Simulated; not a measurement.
# The cluster B₃H₂ (doublet): trial inputs and their diagnosis

Aim: try 2 inputs for the cluster B₃H₂ (doublet) as typed, read how each ends, and find what has to change.

The runs use an electronic-structure code, Gaussian basis; the settings change from run to run.

1 further run of the same task is left out (set aside as unsound or not needed). Runs told in other sessions of the task aren't counted.

## (1) The relaxed structure

The geometry comes from an earlier relaxation with r2SCAN-D4 in a triple-zeta def2 set; it is a stationary point.

5 atoms, charge 0, spin multiplicity 2.

Atoms are counted from 1 here; the program's logs count them from 0.

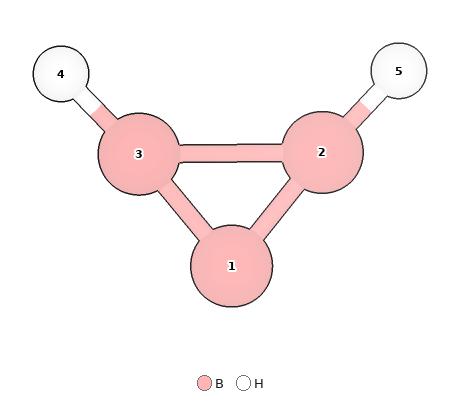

The geometry (boron pink, hydrogen white); atoms are numbered from 1 in the order of the file.

## (2) Try 1

Input file in.yaml:

```yaml
crystal:
  periodic: [false, false, false]
  atoms:
    - {symbol: B, position_ang: [-0.804135, -1.007635, 0.058923]}
    - {symbol: B, position_ang: [0.687280, -0.670406, 0.177610]}
    - {symbol: B, position_ang: [-0.816001, 0.509023, -0.168457]}
    - {symbol: H, position_ang: [-0.919411, 1.671814, -0.352792]}
    - {symbol: H, position_ang: [1.852267, -0.502807, 0.284726]}
basis:
  gaussian: {orbitals: cc-pVTZ-DK, final_grid: {core_spheres: 1, valence_spheres: 1, degree: 3}}
magnetization: {spin_polarized: true, initial_magnetization: 1}
hamiltonian: {xc: {name: wB97M-V}}
scf: {omitted_lower_state_checks: [starts]}
```

On the command line:

```sh
dft run in.yaml --threads 4 --pin off --events-out ev --progress --plain --max-ram 3916MiB
```

What it wrote, shortened:

```text
Functional definition: wB97M-V
  name "wB97M-V"
  cite "Mardirossian & Head-Gordon, J. Chem. Phys. 144, 214110 (2016) doi:10.1063/1.4952647"
  cite "Becke, J. Chem. Phys. 107, 8554 (1997) doi:10.1063/1.475007"
  cite "Vydrov & Van Voorhis, J. Chem. Phys. 133, 244103 (2010) doi:10.1063/1.3521275"
  # Of w^i u^j: cxij and so on, Table III.
[...]
  gx(w, u) = 1 - cx + cx01*u + cx10*w
  gss(w, u) = css00 + css04*u^4 + css10*w + css20*w^2 + css43*w^4*u^3
  gos(w, u) = cos00 + cos10*w + (cos20 + cos21*u)*w^2 + (cos60 + cos61*u)*w^6
[...]
      + integral(e_c_pw_mod_opposite_spin*gos(b97_w_opposite, b97_u_opposite)) + vv10(b, c)
[...]
759 factors; their error is unknown
159 factors; integrals over basis functions are off by at most 1.4e-5 eV
[...]
mean field -2049.48880543 eV, -75.3173244063 hartree, gradient 8.9e-5 eV, S^2 0.761844; 0 other end points of the search recorded, 0 dependent functions left out
reference -2049.48905216 eV, -75.3173334733 hartree; 9, 8 occupied and 109, 110 virtual orbitals, 759 factors
Total energy: -2049.48905216 eV, -75.3173334733 hartree
Relativity: scalar
Checks for a lower state left out: starts
```

Run time: 3.9 s. Hardware: 4 threads of Arm Neoverse N1, shared host.

What is wrong: It ended without an error, which proves nothing about the input. The integration grid is far too coarse. Its energy carries the error of the grid. Cure: drop final_grid and take the default grid.

## (3) Try 2

Input file in.yaml:

```yaml
crystal:
  periodic: [false, false, false]
  atoms:
    - {symbol: B, position_ang: [-0.804135, -1.007635, 0.058923]}
    - {symbol: B, position_ang: [0.687280, -0.670406, 0.177610]}
    - {symbol: B, position_ang: [-0.816001, 0.509023, -0.168457]}
    - {symbol: H, position_ang: [-0.919411, 1.671814, -0.352792]}
    - {symbol: H, position_ang: [1.852267, -0.502807, 0.284726]}
basis:
  gaussian: {orbitals: def2-mTZVPP, point_charges: [{charge: 0.50, position_ang: [6.786, 0.373, -0.793]}]}
magnetization: {spin_polarized: true, initial_magnetization: 1}
hamiltonian: {xc: {name: TPSS}, dispersion: d3bjatm}
scf: {omitted_lower_state_checks: [starts]}
output: {forces: true}
```

Same command.

What it wrote:

```text
Error: YAML parse error: error: line 12 column 19: hamiltonian.xc: no functional is named "TPSS"; the names, which are not case-sensitive, are SVWN5, SPW92, PBE, PBE0, PBEsol, revPBE, revPBE0, RPBE, rPW86-PBE, HSE06, wPBEh, LC-wPBE, HISS, HF, BLYP, B3LYP, B3LYP5, BHLYP, CAM-B3LYP, r2SCAN, r2SCANh, r2SCAN0, r2SCAN50, B97, wB97, wB97X, wB97X-V, B97M-V, wB97M-V, B2PLYP, B2GP-PLYP, PBE0-DH, PBE-QIDH
  --> <input>:12:19
   |
10 |   gaussian: {orbitals: def2-mTZVPP, point_charges: [{charge: 0.50, position_ang: [6…
11 | magnetization: {spin_polarized: true, initial_magnetization: 1}
12 | hamiltonian: {xc: {name: TPSS}, dispersion: d3bjatm}
   |                   ^ hamiltonian.xc: no functional is named "TPSS"; the names, which are not case-sensitive, are SVWN5, SPW92, PBE, PBE0, PBEsol, revPBE, revPBE0, RPBE, rPW86-PBE, HSE06, wPBEh, LC-wPBE, HISS, HF, BLYP, B3LYP, B3LYP5, BHLYP, CAM-B3LYP, r2SCAN, r2SCANh, r2SCAN0, r2SCAN50, B97, wB97, wB97X, wB97X-V, B97M-V, wB97M-V, B2PLYP, B2GP-PLYP, PBE0-DH, PBE-QIDH
13 | scf: {omitted_lower_state_checks: [starts]}
14 | output: {forces: true}
   |
```

Wall time 0.05 s (4 threads of Arm Neoverse N1, shared host).

**Diagnosis.** The program refused the input. The method's name isn't one that the program takes here. Cure: name a functional that the program knows, and remove the point charge.

## (4) Summary

| try | level | ended | cause | time |
| --- | --- | --- | --- | --- |
| 1 | wB97M-V/cc-pVTZ-DK | converged | the integration grid is far too coarse | 3.9 s |
| 2 | TPSS/def2-mTZVPP | refused | the method's name isn't one that the program takes here | 0.05 s |

1 converged, 1 refused. A refusal costs next to no computing time. The dangerous case is the input that converges on a wrong geometry, charge, spin, basis or grid: often only a look at the input shows it.
